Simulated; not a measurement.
# Thermal conductivity of CaO

Lime (CaO), cubic, space group Fm3̄m (No. 225); a = 4.708 Å. LDA force constants from the program, at the computed lattice constants; third-order terms from a 4 × 4 × 4 supercell, between atoms up to 4.9 Å apart, 23 × 23 × 23 phonon wavevectors.

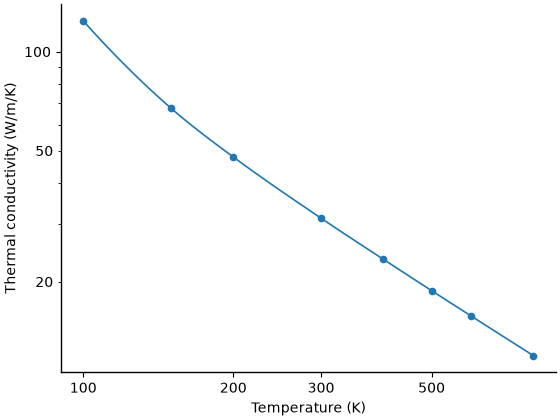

At 300 K the lattice conducts 31 W/m/K. From 300 K up the conductivity falls as T to the power −0.98, close to the 1/T that scattering between three phonons gives. Three-phonon scattering and scattering by natural isotopes are included in the relaxation-time approximation, which counts normal processes as resistive and so tends to lie low. Four-phonon processes, which would lower the values, aren't included, nor are surfaces and defects, which limit real samples at low temperature.

Run time: 2.5 min on 1 × NVIDIA GB200 with 18 threads of Arm Neoverse V2, shared host (finite-displacement phonons and thermal conductivity, LDA, CaO, 2 atoms in the unit cell, k-mesh 8×8×8, cutoff 420 eV, supercell 4×4×4, third-order supercell 4×4×4, dense mesh 23×23×23).
